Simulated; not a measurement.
# GaN (P6_3mc): zone-centre modes under pressure, part 2 of 3

Aim: how do the optical modes of GaN (P6_3mc) move with volume?

DFT PBE, scalar-relativistic, plane waves, PAW; PAW set soft_1.

So far. Step 3 (Tight relaxation): The largest force component left is 0.013 meV/Å and the pressure is 0.002 GPa, within the tolerances set. The cell now holds 11.76 Å³/atom.

The database entry behind the starting cell differs from later determinations by our own check (about 0.3 % short, ideal inner coordinate), so it need not match the best structure at ambient conditions.

**4. Zone-centre response at rest**

The modes at rest are the reference of the series, and the response to a field gives the dielectric tensor and the Born charges.

input.yaml

```yaml
crystal:
  lattice:
    - [3.2186527184, 0.0, 0.0]
    - [-1.6093263592, 2.7874350201, 0.0]
    - [0.0, 0.0, 5.2434880868]
  atoms:
    - { symbol: "N", position: [0.3333333333, 0.6666666667, 0.3758659244] }
    - { symbol: "N", position: [0.6666666667, 0.3333333333, 0.8758659244] }
    - { symbol: Ga, position: [0.3333333333, 0.6666666667, -0.0008659244] }
    - { symbol: Ga, position: [0.6666666667, 0.3333333333, 0.4991340756] }
kpoints:
  mp_grid: { grid: [18, 18, 8] }
hamiltonian:
  xc: pbe
  pseudopotentials: { kind: paw, paw: { folder: soft_1 } }
scf:
  occupations: { method: fixed }
output:
  eigenvalues: true
phonons:
  method: dfpt
  dielectric: true
  rigid_motions: translations
  raman: true
```

Run with:

```
$ dft run input.yaml --threads 4 --pin off --max-ram 16384MiB --backend cpu --events-out ev --progress --plain --runs-dir out
```

Numbers of over 12 decimals in the logs are rounded to 6 here.

The log of the run:

```text
[...]
Crystal: 4 atoms, lattice volume = 47.043 Å³
Basis set: ecut = 420 eV, 941 PW (Γ), exchange–correlation on 48×48×72 points (8 copies of the dense FFT grid, shifted against one another)
Bands: 22, of which v1, the nominal top of the filled ones, is band 18 counted from 1 (17 counted from 0)
Symmetry: 12 space group operations
k-points: 695 of 2592 (irreducible under 2 space group operations, time reversal used)
[...]
SCF iter   1: F=—  HF=-8337.150646 eV  |F-HF|=—  |Δ(HF+E_count)|=         —  Δρ=1.09e-1  dr2=4.85e0  ethr=3.10e-3  ⟨swp⟩=4.0  Hψ=53631  notcnv=0  defer=106
[...]
SCF iter  11: F=-8335.847530 eV  HF=-8335.847530 eV  |F-HF|=1.82e-12  |Δ(HF+E_count)|=  9.28e-11  Δρ=8.31e-8  dr2=2.31e-12  ethr=1.00e-12  ⟨swp⟩=6.1  Hψ=81745  notcnv=0
SCF 1 converged in 11 iterations: F = -8335.847530 eV  dr2 = 2.31e-12
[...]
DFPT response loops at Γ: preconditioner auto → Resta (q_TF=auto, 2.609 Å⁻¹)  ε∞=5.9 (no band partly filled); β = 1.00, the filter's whole step (`scf.mixing.beta` (0.50) is not read by the response loops at its default; to damp them type it under 1.00, their step now; it binds the ground state too); Broyden in place of MSR1
── the response to a field inside a basis, on 18×18×8 k-points: an SCF that follows is theirs, and a resumed run solves both again ──
Bands: 19, of which v1, the nominal top of the filled ones, is band 18 counted from 1 (17 counted from 0)
k-points: 360
[...]
Eigensolver: Dense (360 Hₖ)
SCF iter   1: F=—  HF=-8335.845412 eV  |F-HF|=—  |Δ(HF+E_count)|=         —  Δρ=3.88e-4  dr2=2.19e-5  ethr=1.00e-1
[...]
SCF iter   7: F=-8335.845414 eV  HF=-8335.845414 eV  |F-HF|=1.27e-11  |Δ(HF+E_count)|=  3.46e-11  Δρ=1.93e-7  dr2=1.01e-11  ethr=1.00e-12
SCF 1 converged in 7 iterations: F = -8335.845414 eV  dr2 = 1.01e-11
[...]
WARN: field response: ε∞ stands inside a basis, on 18×18×8 points; the force constants stand on the 18×18×8 k-mesh, whose period is 12.71 times the interband length at k = (0.0000, 0.0000, 0.0000), direct gap 1.710 eV, under 14: take them and everything formed from them as unconverged, and compare with a denser kpoints.mp_grid
SCF converged after 11 iterations
Free energy (F): -8335.847530 eV
[...]
Internal energy: -8335.847530 eV  (E = F + TS)
E sigma→0 (E₀):  -8335.847530 eV
Fermi energy:    9.246794 eV
[...]
--- Band table (eV; the first three rows and the last of 695) ---
  k-point 0: bands = [... 14 lower, 8.2518, 9.2104, 9.2468, 9.2468, 10.9572, 13.3125, 18.2692, 18.9877]
  k-point 1: bands = [... 14 lower, 8.2879, 8.6891, 9.2073, 9.2073, 11.4116, 13.3444, 18.1581, 19.0056]
  k-point 2: bands = [... 14 lower, 8.3913, 8.3913, 9.0950, 9.0950, 12.1809, 13.4179, 17.8833, 18.6143]
  k-point 694: bands = [... 14 lower, 5.3590, 5.6612, 7.1530, 7.5630, 15.0285, 15.5273, 16.6550, 17.1147]
--- Phonons (Γ-DFPT): 4 representative perturbations + reference, on 695 of 2592 k-points (Σ response iterations 13) ---
  k mesh reduced under 2 symmetry operations, with k and −k counted as one. Each operation leaves every solved perturbation unchanged. A smaller set is not considered because the run solves the response to a homogeneous field
  ASR residual: 1.387e-5 → 0.000e0 eV/Å²; symmetrization residual: 8.397e-6 eV/Å²
  ASR residual per site (eV/Å²): 1.17e-5 1.17e-5 1.39e-5 1.39e-5
  Γ frequencies (cm⁻¹): 0.00 0.00 0.00 136.21 136.21 319.01 500.74 523.71 523.71 531.21 531.21 655.77
  ε∞ (high-frequency dielectric tensor):
        5.949419     0.000000     0.000000
        0.000000     5.949419     0.000000
       -0.000000     0.000000     6.140777
  ε⁰ (static dielectric tensor: ions relaxed, cell fixed):
       10.493969     0.000000    -0.000000
        0.000000    10.493969    -0.000000
       -0.000000    -0.000000    11.666359
  ε⁰ − ε∞ (ionic part):
        4.544550     0.000000    -0.000000
        0.000000     4.544550    -0.000000
       -0.000000    -0.000000     5.525582
  softest optical mode at Γ: 136.21 cm⁻¹; the repairs (sum rule, projections) moved no ω² at Γ by more than (1.48 cm⁻¹)²
  Born effective charges Z* (e; rows j = field, columns β = displacement):
    site 0:
        -2.63622    0.00000   -0.00000
        -0.00000   -2.63622   -0.00000
         0.00000    0.00000   -2.77937
    site 1:
        -2.63622   -0.00000   -0.00000
        -0.00000   -2.63622    0.00000
        -0.00000   -0.00000   -2.77937
    site 2:
         2.63622   -0.00000    0.00000
         0.00000    2.63622   -0.00000
         0.00000   -0.00000    2.77937
    site 3:
         2.63622   -0.00000    0.00000
        -0.00000    2.63622   -0.00000
        -0.00000   -0.00000    2.77937
  Z* charge neutrality: 1.748e-3 e pre-enforcement
  solved inside a basis spanned on kpoints, on 18×18×8 k-points transformed towards the longest dipole: ε∞ is read to err by 1.8e-2, Z* by 1.4e-2 e (field_mesh: kpoints solves on kpoints); Z* is corrected for what the basis lacks
  Raman tensors (in the event stream and the table raman_tensors.tsv): an entry may err by 6.7e-2 Å², one of the second-order susceptibility by 1.9e-1 pm/V (basis, points and sum rule); their sum over the sites missed zero by 7.466e-5 Å² ahead of its enforcement
  optical modes at Γ without the LO–TO term, one row a degenerate level:
      ω (cm⁻¹)  modes    IR ((D/Å)²/amu)  static Raman (Å⁴/amu)  depolarisation
        136.21      2             0.0000                 0.2733           0.750
        319.01      1             0.0000                 0.0000               —
        500.74      1            30.5594                38.3181           0.740
        523.71      2            54.9852                13.8724           0.750
        531.21      2             0.0000                53.4324           0.750
        655.77      1             0.0000                 0.0000               —
  optical modes at Γ + LO–TO along q̂ = [1.0000, 0.0000, 0.0000]:
      ω (cm⁻¹)  modes    IR ((D/Å)²/amu)  static Raman (Å⁴/amu)  depolarisation
        136.21      2             0.0000                 0.2733           0.750
        319.01      1             0.0000                 0.0000               —
        500.74      1            30.5594                38.3181           0.740
        523.71      1            27.4926                 6.9362           0.750
        531.21      2             0.0000                53.4324           0.750
        655.77      1             0.0000                 0.0000               —
        695.55      1            27.4926                16.7378           0.750
  optical modes at Γ + LO–TO along q̂ = [0.0000, 1.0000, 0.0000]:
      ω (cm⁻¹)  modes    IR ((D/Å)²/amu)  static Raman (Å⁴/amu)  depolarisation
        136.21      2             0.0000                 0.2733           0.750
        319.01      1             0.0000                 0.0000               —
        500.74      1            30.5594                38.3181           0.740
        523.71      1            27.4926                 6.9362           0.750
        531.21      2             0.0000                53.4324           0.750
        655.77      1             0.0000                 0.0000               —
        695.55      1            27.4926                16.7378           0.750
  optical modes at Γ + LO–TO along q̂ = [0.0000, 0.0000, 1.0000]:
      ω (cm⁻¹)  modes    IR ((D/Å)²/amu)  static Raman (Å⁴/amu)  depolarisation
        136.21      2             0.0000                 0.2733           0.750
        319.01      1             0.0000                 0.0000               —
        523.71      2            54.9852                13.8724           0.750
        531.21      2             0.0000                53.4324           0.750
        655.77      1             0.0000                 0.0000               —
        690.19      1            30.5594                72.1605           0.739
```

Wall time 13 min (4 threads of Arm Neoverse V2, shared host); peak memory 4 GiB.

In the SCF lines HF is the Harris–Foulkes energy and dr2 the Hartree energy of the density residual, in eV; the loop may stop once dr2 is under the threshold and the program's other checks hold. Hψ counts applications of the Hamiltonian.

This step gave:

| Item | Value |
| --- | --- |
| sum-rule residual before enforcement | 1.39e-5 eV/Å² |
| miss of the charge sum rule | 0.001748 e |
| estimated error of the dielectric tensor | 0.01825 |
| estimated error of the Born charges | 0.01441 e |
| point group | 6mm |
| highest optical mode at the zone centre (no LO-TO term) | 655.8 cm⁻¹ |
| lowest optical zone-centre mode | 136.2 cm⁻¹ |
| mean high-frequency dielectric constant | 6.013 |
| largest Born charge (third of the trace) | -2.684 e |
| mean static dielectric constant | 10.88 |
| top of the zone-centre spectrum with the field | 695.5 cm⁻¹ |

Without the LO-TO term. Patterns of degenerate modes are one choice out of their space. Modes at Γ, with each element's share of the kinetic energy:

| mode | frequency (cm⁻¹) | symmetry | N % | Ga % |
| --- | --- | --- | --- | --- |
| 1 | 0.0 | acoustic | 17 | 83 |
| 2 | 0.0 | acoustic | 17 | 83 |
| 3 | 0.0 | acoustic | 17 | 83 |
| 4 | 136.2 | E2 | 11 | 89 |
| 5 | 136.2 | E2 | 11 | 89 |
| 6 | 319.0 | B1 | 0 | 100 |
| 7 | 500.7 | A1 | 83 | 17 |
| 8 | 523.7 | E1 | 83 | 17 |
| 9 | 523.7 | E1 | 83 | 17 |
| 10 | 531.2 | E2 | 89 | 11 |
| 11 | 531.2 | E2 | 89 | 11 |
| 12 | 655.8 | B1 | 100 | 0 |

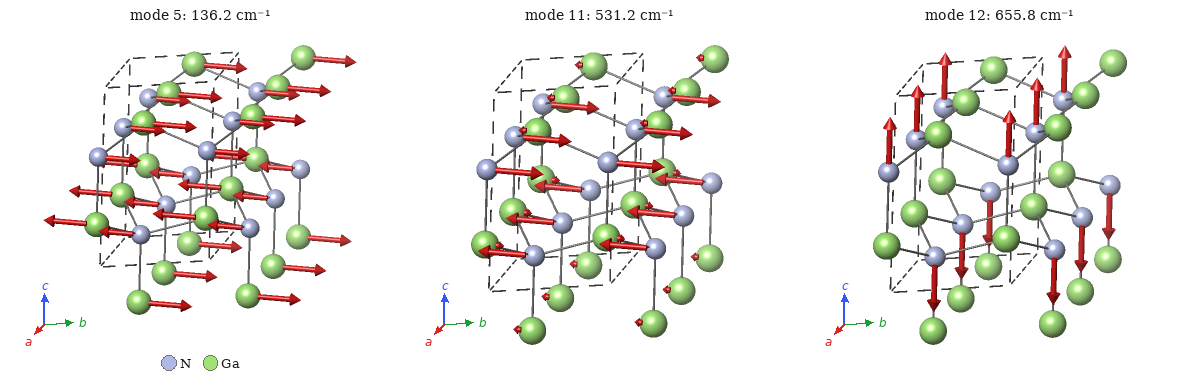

Displacement patterns of modes 5, 11 and 12 at Γ; arrows are exaggerated. 3×2×1 cells are drawn. Some periodic images of atoms are drawn too.

Optical modes at the zone centre, without and with the macroscopic field of the longitudinal modes; each column is sorted by frequency, so a row need not hold one and the same mode. Modes with and without the field, by row:

| rank among optical modes | no field (cm⁻¹) | q along (1, 0, 0) (cm⁻¹) | q along (0, 0, 1) (cm⁻¹) |
| --- | --- | --- | --- |
| 1 | 136.2 | 136.2 | 136.2 |
| 2 | 136.2 | 136.2 | 136.2 |
| 3 | 319 | 319 | 319 |
| 4 | 500.7 | 500.7 | 523.7 |
| 5 | 523.7 | 523.7 | 523.7 |
| 6 | 523.7 | 531.2 | 531.2 |
| 7 | 531.2 | 531.2 | 531.2 |
| 8 | 531.2 | 655.8 | 655.8 |
| 9 | 655.8 | 695.5 | 690.2 |

Born charge (rows field, columns displacement) (e), principal values of the symmetric part by kind of site:

| atom | atoms with these values | low | middle | high | mean |
| --- | --- | --- | --- | --- | --- |
| N1 | 2 | -2.78 | -2.64 | -2.64 | -2.68 |
| Ga3 | 2 | 2.64 | 2.64 | 2.78 | 2.68 |

In full for N1:

```
-2.64  0.00  0.00
 0.00 -2.64  0.00
 0.00  0.00 -2.78
```

High-frequency dielectric tensor:

```
5.95 0.00 0.00
0.00 5.95 0.00
0.00 0.00 6.14
```

Static dielectric tensor (ions relaxed, fixed cell):

```
10.49  0.00  0.00
 0.00 10.49  0.00
 0.00  0.00 11.67
```

Transverse modes. Lines of the infrared spectrum (strongest = 100):

| position (cm⁻¹) | label | relative intensity |
| --- | --- | --- |
| 136 | E2 | 0.0 |
| 319 | B1 | 0.0 |
| 501 | A1 | 56 |
| 524 | E1 | 100 |
| 531 | E2 | 0.0 |
| 656 | B1 | 0.0 |

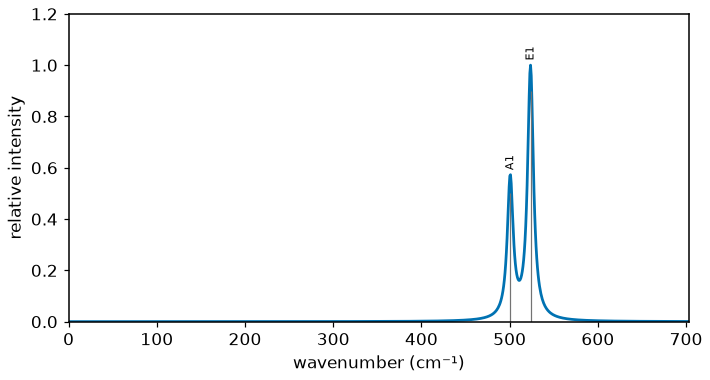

The infrared spectrum, broadened with Lorentzians of width 8 cm⁻¹; bars mark the lines.

Activity x (w_L - w)^4 (n + 1)/w, 532 nm, 300 K; the tensors are static ones, while 532 nm light lies above the computed direct gap, where resonance would change the heights; modes without the macroscopic field alone. Raman lines, with heights relative to the strongest:

| position (cm⁻¹) | label | relative intensity |
| --- | --- | --- |
| 136 | E2 | 4.2 |
| 319 | B1 | 0.0 |
| 501 | A1 | 78 |
| 524 | E1 | 26 |
| 531 | E2 | 100 |
| 656 | B1 | 0.0 |

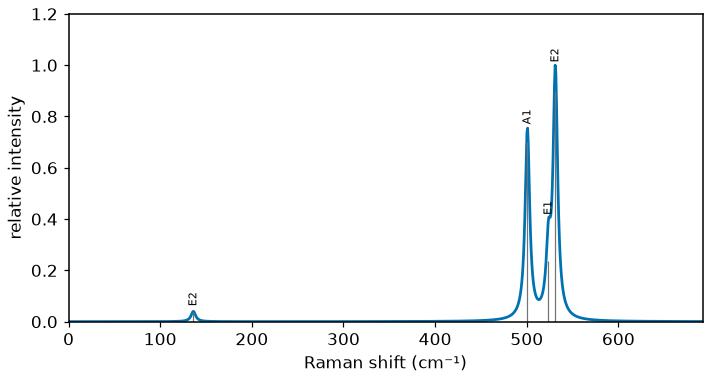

The Raman spectrum, broadened with Lorentzians of width 6 cm⁻¹; bars mark the lines.

Before it was imposed, the acoustic sum rule was missed by 1.4e-5 eV/Å² and the charge sum rule by 0.0017 e. Small misses are needed for a sound result but don't prove that mesh and cutoff are converged. The lowest optical mode is real, 136 cm⁻¹.

The log warns of the k mesh: “the force constants stand on the 18×18×8 k-mesh, whose period is 12.71 times the interband length at k = (0.0000, 0.0000, 0.0000), direct gap 1.710 eV, under 14: take them and everything formed from them as unconverged”. So the frequencies of this run count as unconverged too.

**5. Relaxation of a member: 1.06 times the volume at rest**

The cell is set to 1.06 times the volume at rest, and shape and atoms relax at that volume.

input.yaml, the sections that differ from step 4:

```yaml
crystal:
  lattice:
    - [3.2817038304, 0.0, 0.0]
    - [-1.6408519152, 2.8420388848, 0.0]
    - [0.0, 0.0, 5.346574511]
  atoms:
    - { symbol: "N", position: [0.3333333333, 0.6666666667, 0.3759255166] }
    - { symbol: "N", position: [0.6666666667, 0.3333333333, 0.8759255166] }
    - { symbol: Ga, position: [0.3333333333, 0.6666666667, -0.0009255166] }
    - { symbol: Ga, position: [0.6666666667, 0.3333333333, 0.4990744834] }
output:
  forces: true
  stress: true
  eigenvalues: true
relax:
  adjacent_minimum: "off"
  f_tol: 0.001
  max_steps: 60
  cell: { stress_tol: 0.01, fix: [volume] }
# kpoints, hamiltonian, scf: as in step 4
# phonons: removed
```

The log of the run:

```text
[...]
Crystal: 4 atoms, lattice volume = 49.866 Å³
Basis set: ecut = 420 eV, 989 PW (Γ), exchange–correlation on 48×48×72 points (8 copies of the dense FFT grid, shifted against one another)
Bands: 22, of which v1, the nominal top of the filled ones, is band 18 counted from 1 (17 counted from 0)
Symmetry: 12 space group operations
[...]
k-points: 185 of 2592 (time reversal used)
[...]
--- Relaxed structure (3 steps of the walk, 3 accepted, 1 SCFs on fresh bases) ---
[...]
cell:  # Å, volume = 49.8661 Å³
    - [3.281645, 0.0, 0]
    - [-1.640823, 2.841988, 0]
    - [0, 0, 5.346765]
  atoms:
    - { symbol: N, position: [0.333333, 0.666667, 0.375954] }
    - { symbol: N, position: [0.666667, 0.333333, 0.875954] }
    - { symbol: Ga, position: [0.333333, 0.666667, -0.000953906] }
    - { symbol: Ga, position: [0.666667, 0.333333, 0.499046] }
[key lines of the parts left out:]
SCF converged after 5 iterations
Free energy (F): -8335.765833 eV
Fermi energy:    8.414282 eV
P = ⅓ Tr σ = -8.7965 GPa (-87.965 kbar)
```

Wall time 16 s (4 threads); peak memory 0.53 GiB.

Little changed from the start: no atom moved by 0.005 Å and no cell edge by 0.1 %.

This step gave:

```yaml
pressure: -8.797 GPa
gap_on_the_k_mesh: 1.326 eV
volume_per_atom: 12.47 Å³
```

The largest force component left is 0.035 meV/Å, at a pressure of -8.80 GPa.

(Part 2 of 3 ends here.)

[Logs are printed without paths, hosts, clocks, repeated set-up lines and the standing remarks that a program may print on its own settings, such as how far it seeks lower states.]

[Hosts, paths, dates, database ids (printed as entryN), source tags and the programs' standing remarks are cut or masked in the printed files.]
